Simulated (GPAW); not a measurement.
## Cost against accuracy in the optics of ZnCu

Settings are changed, step by step, from a base run on ZnCu.

Program: GPAW 26.7.0. Level of theory: DFT, RPBE, plane-wave PAW (GPAW data sets), scalar-relativistic, RPA, optical limit. Results are calculated unless marked as measured.

## (1) Set-up

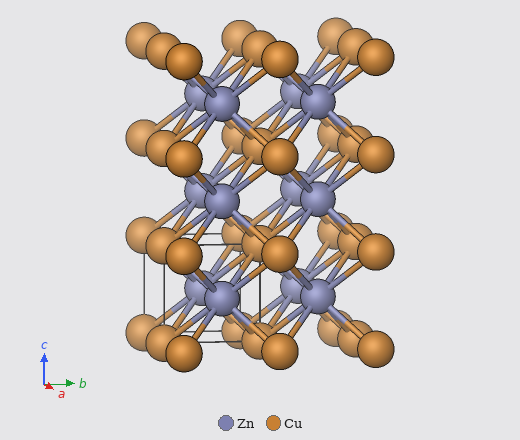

The starting structure, seen slightly off an axis (zinc blue, copper orange). 2×2×3 cells are drawn. Some periodic images of atoms are drawn too.

As a file:

```
Zn Cu
1.0
     2.94500    0.00000    0.00000
     0.00000    2.94500    0.00000
     0.00000    0.00000    2.94500
Zn Cu
1 1
Cartesian
  1.4725 1.4725 1.4725
  0.0000 0.0000 0.0000
```

## (2) Ground state

First the ground state: is it a metal or has it a gap?

This step: DFT, RPBE, plane-wave PAW (GPAW data sets), scalar-relativistic, ground state (GPAW 26.7.0).

gs.py

```python
from ase import Atoms
from ase.dft.bandgap import bandgap
from gpaw import GPAW, PW, FermiDirac

atoms = Atoms(['Zn', 'Cu'],
              cell=[[2.94500000, 0.00000000, 0.00000000],
                    [0.00000000, 2.94500000, 0.00000000],
                    [0.00000000, 0.00000000, 2.94500000]],
              scaled_positions=[[0.50000000, 0.50000000, 0.50000000],
                                [0.00000000, 0.00000000, 0.00000000]],
              pbc=[True, True, True])
atoms.calc = GPAW(mode=PW(450), xc='RPBE', kpts={'size': (8, 8, 8), 'gamma': True},
                  occupations=FermiDirac(0.05), maxiter=150, txt='gs.txt')
print('energy (eV)', atoms.get_potential_energy())
print('Fermi level (eV)', atoms.calc.get_fermi_level())
print('valence electrons', atoms.calc.get_number_of_electrons())
print('gap (eV)', bandgap(atoms.calc, output=None)[0])
print('direct gap (eV)', bandgap(atoms.calc, direct=True, output=None)[0])
atoms.calc.write('gs.gpw')
```

On the command line:

```bash
> OMP_NUM_THREADS=1 python gs.py
```

Numbers of over 12 decimals in the logs are rounded to 6 here.

The program printed:

```text
__  _  _
 | _ |_)|_||  |
 |__||  | ||/\| - 26.7.0

Versions:
  Python: 3.12.14
  ASE:    3.29.0
  Numpy:  2.5.5
  Scipy:  1.18.1
  Libxc:  7.0.0

Input parameters:
  mode=PW(ecut=450.000000),
  kpts=MonkhorstPack(size=(8, 8, 8), gamma=True),
  maxiter=150,
  occupations=Occupations(name='fermi-dirac', width=0.05, fixmagmom=False),
  xc=XC(name='RPBE')

Diagonalizing LCAO Hamiltonian
Converting LCAO to pw mode
[...]
| band index |      eig [eV] | occ [0-2] |
|          0 |        -2.311 |     2.000 |
|        ... |               |           |
|          3 |         0.889 |     2.000 |
|          4 |         0.889 |     2.000 |
[...]
|         16 |        20.410 |     0.000 |
|         17 |        32.729 |     0.000 |

No gap
No difference between direct/indirect transitions

--- standard output ---
energy (eV) -4.094913
Fermi level (eV) 7.785965
valence electrons 23.0
gap (eV) 0.0
direct gap (eV) 0.0
[key lines of the parts left out:]
Converged in 11 steps
Free energy:      -4.097408
dipole moment: (-6.394161, -6.394161, -6.394161)  # |e|*Ang
```

Run time: 6.6 s. Hardware: 1 thread of Arm Neoverse V2, shared host; peak memory 0.13 GiB.

Read-outs, printed or worked out from the files:

| Quantity | Value |
| --- | --- |
| energy | -4.095 eV |
| Fermi energy | 7.786 eV |
| electrons | 23 |

There are states at the Fermi level within the smearing, so the occupations stay smeared and the carriers get a Drude term.

## (3) Bands for the response

At the fixed density, many empty bands are solved on the mesh of the response, since the spectrum sums over them.

This step: DFT, RPBE, plane-wave PAW (GPAW data sets), scalar-relativistic, bands at fixed density (GPAW 26.7.0).

nscf.py

```python
from ase.dft.bandgap import bandgap
from gpaw import GPAW, FermiDirac

calc = GPAW('gs.gpw').fixed_density(kpts={'size': (14, 14, 14), 'gamma': True}, nbands=32, convergence={'bands': 26},
                                    occupations=FermiDirac(0.05), txt='nscf.txt')
print('gap (eV)', bandgap(calc, output=None)[0])
print('direct gap (eV)', bandgap(calc, direct=True, output=None)[0])
calc.write('full.gpw', mode='all')
```

On the command line:

```bash
> OMP_NUM_THREADS=1 python nscf.py
```

The program printed:

```text
Diagonalizing LCAO Hamiltonian
Converting LCAO to pw mode
convergence criteria:
- Maximum integral of absolute [eigenst]ate change: 4e-08 eV^2 / valence electron
maximum number of iterations: 150

SCF iterations
|iter     |      energy | eigst |  dens |
|iter:   1||             | +2.58 |       |
|iter:   2||             | +0.79 |       |
|iter:   3||             | +0.27 |       |
[...]
|iter:  10||             | -6.70 |       |
|iter:  11||             | -7.32 |       |
|iter:  12||             | -7.87c|       |
SCF steps: 12
  __  _  _
 | _ |_)|_||  |
 |__||  | ||/\| - 26.7.0

Versions:
  Python: 3.12.14
  ASE:    3.29.0
  Numpy:  2.5.5
  Scipy:  1.18.1
  Libxc:  7.0.0

Input parameters:
  mode=PW(ecut=450.000000),
  convergence={'bands': 26},
  gpts=array([15, 15, 15]),
  kpts=MonkhorstPack(size=(14, 14, 14), gamma=True),
  maxiter=150,
  nbands=32,
  occupations=Occupations(name='fermi-dirac', width=0.05, fixmagmom=False),
  parallel={},
  xc=XC(name='RPBE')

--- standard output ---
gap (eV) 0.0
direct gap (eV) 0.0
```

The job ended after 30 s (1 thread; peak memory 0.18 GiB).

## (4) Dielectric function, RPA

Local fields let the induced charge screen the field inside the cell, which as a rule lowers ε, most along directions where the density is uneven.

This step: DFT, RPBE, plane-wave PAW (GPAW data sets), scalar-relativistic, RPA, optical limit (GPAW 26.7.0).

df.py

```python
from gpaw.response.df import DielectricFunction

df = DielectricFunction('full.gpw', frequencies={'type': 'nonlinear', 'domega0': 0.03, 'omega2': 8},
                        ecut=50,
                        eta=0.2,
                        nbands=26,
                        rate=0.1,
                        txt='df.txt')
for direction in ['x']:
    df.get_dielectric_function(xc='RPA', direction=direction, filename=f'df_{direction}.csv')
```

On the command line:

```bash
> OMP_NUM_THREADS=1 python df.py
```

The program printed:

```text
Using integrator: PointIntegrator
NonLinearFrequencyDescriptor(from 0.000 to 46.898 eV, 457 points)
Nonperiodic BCs:  [False False False]
Using integrator: PointIntegrator
NonLinearFrequencyDescriptor(from 0.000 to 46.898 eV, 457 points)
Nonperiodic BCs:  [False False False]
Using integrator: PointIntegrator

Calculating chi0 body with:
    Ground state adapter containing:
    Number of spins: 1
    Number of kpoints: 2744
    Number of irreducible kpoints: 120
    Number of completely occupied states: 10
    Number of partially occupied states: 12

[...]
Integral kind: spectral function wings

Calculating drude chi0 with:
    Number of frequency points:457
    Plasma frequency decay rate: 0.1 eV

    Ground state adapter containing:
    Number of spins: 1
    Number of kpoints: 2744
    Number of irreducible kpoints: 120
    Number of completely occupied states: 10
    Number of partially occupied states: 12

Symmetries of q_c:
    Direct symmetries (Uq -> q): 48
    Indirect symmetries (TUq -> q): 0
In total 48 allowed symmetries.

120 groups of equivalent kpoints. 95.626822% reduction.

Integral kind: intraband
Plasma frequency:
[[7.82+0.j 0.  -0.j 0.  +0.j]
 [0.  +0.j 7.82+0.j 0.  +0.j]
 [0.  +0.j 0.  +0.j 7.82+0.j]]
```

The job ended after 6 s (1 thread; peak memory 0.24 GiB).

Sum at mesh points, not converged in k. Im ε, E ∥ x against photon energy; read off at these points:

```csv
photon energy (eV),"Im ε, E ∥ x"
1.0,15.4
2.0,3.23
2.7,9.52
3.0,8.91
3.4,11.7
4.0,8.18
5.0,5.10
6.0,3.42
7.0,3.25
8.0,2.21
9.0,1.96
10.0,1.44
11.0,1.31
12.0,1.05
13.0,0.882
14.0,0.777
15.0,0.691
16.0,0.681
17.0,0.631
18.0,0.602
19.0,0.557
```

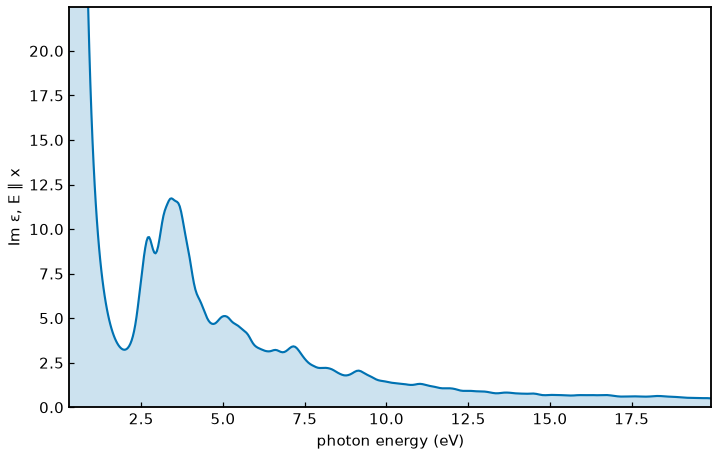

Im ε, E ∥ x against photon energy.

## (5) ALDA kernel

ALDA on top of RPA lets exchange and correlation respond too.

This step: DFT, RPBE, plane-wave PAW (GPAW data sets), scalar-relativistic, linear-response TDDFT with the ALDA kernel, optical limit (GPAW 26.7.0).

df.py, as its differences from that of step 4:

```diff
@@ -9,2 +9,2 @@
 for direction in ['x']:
-    df.get_dielectric_function(xc='RPA', direction=direction, filename=f'df_{direction}.csv')
+    df.get_dielectric_function(xc='ALDA', direction=direction, filename=f'df_{direction}.csv')
```

On the command line:

```bash
> OMP_NUM_THREADS=1 python df.py
```

The program printed:

```text
Using integrator: PointIntegrator
NonLinearFrequencyDescriptor(from 0.000 to 46.898 eV, 457 points)
Nonperiodic BCs:  [False False False]
Using integrator: PointIntegrator
NonLinearFrequencyDescriptor(from 0.000 to 46.898 eV, 457 points)
Nonperiodic BCs:  [False False False]
Using integrator: PointIntegrator

Calculating chi0 body with:
    Ground state adapter containing:
    Number of spins: 1
    Number of kpoints: 2744
    Number of irreducible kpoints: 120
    Number of completely occupied states: 10
    Number of partially occupied states: 12

[...]
Integral kind: spectral function wings

Calculating drude chi0 with:
    Number of frequency points:457
    Plasma frequency decay rate: 0.1 eV

    Ground state adapter containing:
    Number of spins: 1
    Number of kpoints: 2744
    Number of irreducible kpoints: 120
    Number of completely occupied states: 10
    Number of partially occupied states: 12

Symmetries of q_c:
    Direct symmetries (Uq -> q): 48
    Indirect symmetries (TUq -> q): 0
In total 48 allowed symmetries.

120 groups of equivalent kpoints. 95.626822% reduction.

Integral kind: intraband
Plasma frequency:
[[7.82+0.j 0.  -0.j 0.  +0.j]
 [0.  +0.j 7.82+0.j 0.  +0.j]
 [0.  +0.j 0.  +0.j 7.82+0.j]]
```

It took 6.5 s on 1 thread; peak memory 0.37 GiB.

The Im ε has structure finer than the step of the table below, so its rows give means over 2 eV, whole bins alone (the curve runs from 0.305 to 19.9 eV). Peaks (eV: height): base run 3.4: 11.7; ALDA kernel 3.4: 11.8.

The runs together. Table of Im ε by photon energy; means over each step:

```csv
photon energy (eV),base run,ALDA kernel
2,6.50,6.52
4,8.10,8.11
6,3.82,3.80
8,2.39,2.38
10,1.53,1.53
12,1.04,1.05
14,0.776,0.780
16,0.677,0.684
18,0.606,0.614
```

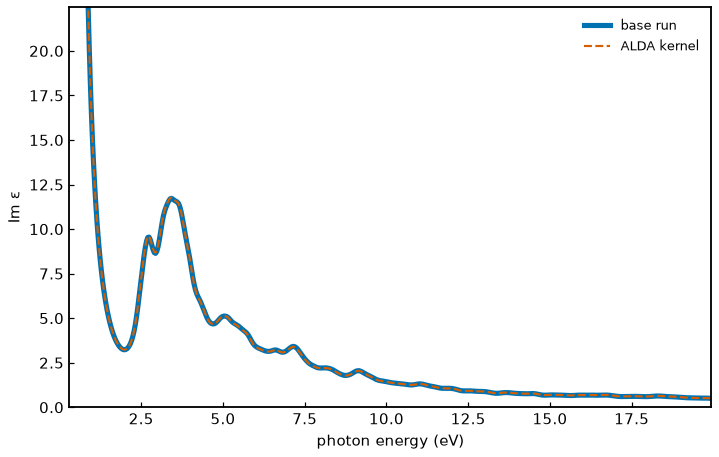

Im ε against photon energy.

## (6) Fewer bands

Against step 4, at the same geometry, the band count changes.

How many empty bands does the window need?

This step: DFT, RPBE, plane-wave PAW (GPAW data sets), scalar-relativistic, RPA, optical limit (GPAW 26.7.0).

df.py

```python
from gpaw.response.df import DielectricFunction

df = DielectricFunction('full.gpw', frequencies={'type': 'nonlinear', 'domega0': 0.03, 'omega2': 8},
                        ecut=50,
                        eta=0.2,
                        nbands=16,
                        rate=0.1,
                        txt='df.txt')
for direction in ['x']:
    df.get_dielectric_function(xc='RPA', direction=direction, filename=f'df_{direction}.csv')
```

On the command line:

```bash
> OMP_NUM_THREADS=1 python df.py
```

The program printed:

```text
Using integrator: PointIntegrator
NonLinearFrequencyDescriptor(from 0.000 to 25.935 eV, 370 points)
Nonperiodic BCs:  [False False False]
Using integrator: PointIntegrator
NonLinearFrequencyDescriptor(from 0.000 to 25.935 eV, 370 points)
Nonperiodic BCs:  [False False False]
Using integrator: PointIntegrator

Calculating chi0 body with:
    Ground state adapter containing:
    Number of spins: 1
    Number of kpoints: 2744
    Number of irreducible kpoints: 120
    Number of completely occupied states: 10
    Number of partially occupied states: 12

[...]
Integral kind: spectral function wings

Calculating drude chi0 with:
    Number of frequency points:370
    Plasma frequency decay rate: 0.1 eV

    Ground state adapter containing:
    Number of spins: 1
    Number of kpoints: 2744
    Number of irreducible kpoints: 120
    Number of completely occupied states: 10
    Number of partially occupied states: 12

Symmetries of q_c:
    Direct symmetries (Uq -> q): 48
    Indirect symmetries (TUq -> q): 0
In total 48 allowed symmetries.

120 groups of equivalent kpoints. 95.626822% reduction.

Integral kind: intraband
Plasma frequency:
[[7.82+0.j 0.  -0.j 0.  +0.j]
 [0.  +0.j 7.82+0.j 0.  +0.j]
 [0.  +0.j 0.  +0.j 7.82+0.j]]
```

It took 4.4 s on 1 thread; peak memory 0.24 GiB.

The runs together. Im ε against photon energy; read off at these points:

```csv
photon energy (eV),base run,fewer bands
2.0,3.23,3.23
2.7,9.52,9.49
3.4,11.7,11.7
4.0,8.18,8.15
6.0,3.42,3.41
8.0,2.21,2.19
10.0,1.44,1.41
12.0,1.05,-
14.0,0.777,-
16.0,0.681,-
18.0,0.602,-
```

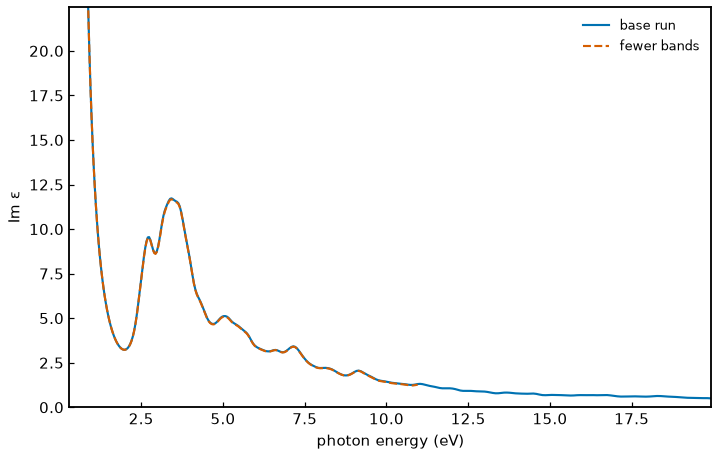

Im ε against photon energy.

## (7) Outcome

**Reading.** The carriers' damping of 0.1 eV is typed, not computed; it shapes the response at the lowest energies. In this version of GPAW the matrix elements of the optical limit are incomplete, which can lower ε − 1 by up to a tenth where first-row anions or d states rule, and shift it by more in d metals. GPAW's carrier term has the form −ωp²/(ω + i·rate)², which damps like twice the rate and fails at low energy, so the curves leave the lowest energies out. In the base run the sum runs over mesh points 0.15 Å⁻¹ apart with no interpolation, so peaks are partly noise of the mesh, and the Drude plasma energy, a sum over the Fermi surface, isn't converged.

[Machine, clock and banner lines and Python warnings are left out of the logs.]

[Logs are printed without paths, hosts, clocks, repeated set-up lines and the standing remarks that a program may print on its own settings, such as how far it seeks lower states.]

[Hosts, paths, dates, database ids (printed as entryN), source tags and the programs' standing remarks are cut or masked in the printed files.]
